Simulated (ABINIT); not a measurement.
In doubt: a PseudoDojo file used here is known to give poor structures and forces, which bears on pressures, cells, forces and phonons.

K2PdC2 (P-3m1), treated twice.

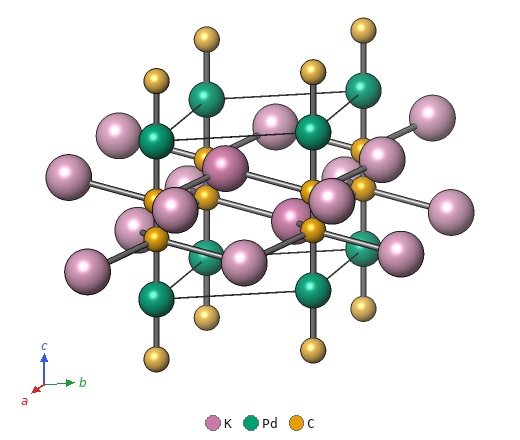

The structure (potassium pink, palladium teal, carbon orange). Some periodic images of atoms are drawn too.

Symmetry: P-3m1, No. 164, trigonal system. The conventional cell has a = 5.118 Å, b = 5.118 Å, c = 5.258 Å, α = 90.00°, β = 90.00°, γ = 120.00°. Nearest to K lie 6 C at 3.00 to 3.45 Å and 3 Pd at 3.30 Å. Nearest to Pd lie 4 C at 2.00 to 3.26 Å and 6 K at 3.30 Å. Nearest to C lie 1 C at 1.26 Å and 2 Pd at 2.00 to 3.26 Å and 6 K at 3.00 to 3.45 Å. Farther neighbours are not listed.

```cif
data_structure
_symmetry_space_group_name_H-M 'P 1'
_symmetry_Int_Tables_number 1
_cell_length_a 5.1182
_cell_length_b 5.1182
_cell_length_c 5.2581
_cell_angle_alpha 90.000
_cell_angle_beta 90.000
_cell_angle_gamma 120.000
_cell_volume 119.29
loop_
_atom_site_label
_atom_site_type_symbol
_atom_site_fract_x
_atom_site_fract_y
_atom_site_fract_z
_atom_site_occupancy
K1 K 0.66667 0.33333 0.72020 1
K2 K 0.33333 0.66667 0.27980 1
Pd3 Pd 0.00000 0.00000 0.00000 1
C4 C 0.00000 0.00000 0.62020 1
C5 C 0.00000 0.00000 0.37980 1
```

The cell and positions are those that the Materials Project relaxed with its own functionals (PBE, PBE+U or r2SCAN), kept fixed.

The first (ABINIT, G0W0 on PBEsol, norm-conserving files, 3×3×2 mesh, 101 bands, screening to 106.1 eV, Godby-Needs plasmon pole) moved the gap on the mesh from 1.69 eV to 2.43 eV.

**Question.** What gap does the second give (ABINIT, evGW on PBEsol, norm-conserving files, 3×3×2 mesh, 101 bands, screening to 106.1 eV, Godby-Needs plasmon pole, carried to self-consistency)?

2.79 eV, that is +0.36 eV from the first. Updating W too weakens the screening and widens the gap further.

A denser mesh or path gives a starting gap of 1.36 eV: the GW mesh misses a band edge, so its gaps are not the fundamental one.

The 3×3×2 mesh is coarse for this cell, which bears on the long-range parts of exchange and screening.

Wall times in the study that this comes from, which may hold more runs than are used here (ABINIT, PBEsol, K2PdC2, 5 atoms, cutoff 37 Ha), all on 4 MPI ranks of Arm Neoverse V1, shared host:

| run | k-mesh | bands | screening cutoff | frequencies | runs | wall time |
| --- | --- | --- | --- | --- | --- | --- |
| SCF | 6×6×4 | – | – | – | 1 | 1.8 min |
| states at fixed density | 3×3×2 | 111 | – | – | 1 | 62 s |
| screening | 3×3×2 | 101 | 3.9 Ha | plasmon pole | 1 | 44 s |
| G0W0 self-energy | 3×3×2 | 101 | 3.9 Ha | plasmon pole | 1 | 17 s |
| screening, one cycle | 3×3×2 | 101 | 3.9 Ha | plasmon pole | 6 | 19 to 28 s each |
| evGW self-energy, one cycle | 3×3×2 | 101 | 3.9 Ha | plasmon pole | 3 | 1.7 min each |

Each time is that of one step. Some steps read the files of earlier runs, which need not all be listed here.

[Paths, hosts, dates, memory and timing lines, banners, echoed tables and standing remarks are left out of the program output.]

[Logs are printed without paths, hosts, clocks, repeated set-up lines and the standing remarks that a program may print on its own settings, such as how far it seeks lower states.]

[Runs of the session that timed out or met a known fault of the program may be left out.]

[Hosts, paths, dates, database ids (printed as entryN), source tags and the programs' standing remarks are cut or masked in the printed files.]

[G0W0 gaps are taken among the corrected bands and points alone; a level outside them can change the order at an edge.]

[Where the unnamed code stands beside ABINIT at settings called matched, ABINIT's density can come from a denser mesh and the files from another edition; pairs whose starting gaps differed by over 0.03 eV were left out, so agreement reads better than it is.]
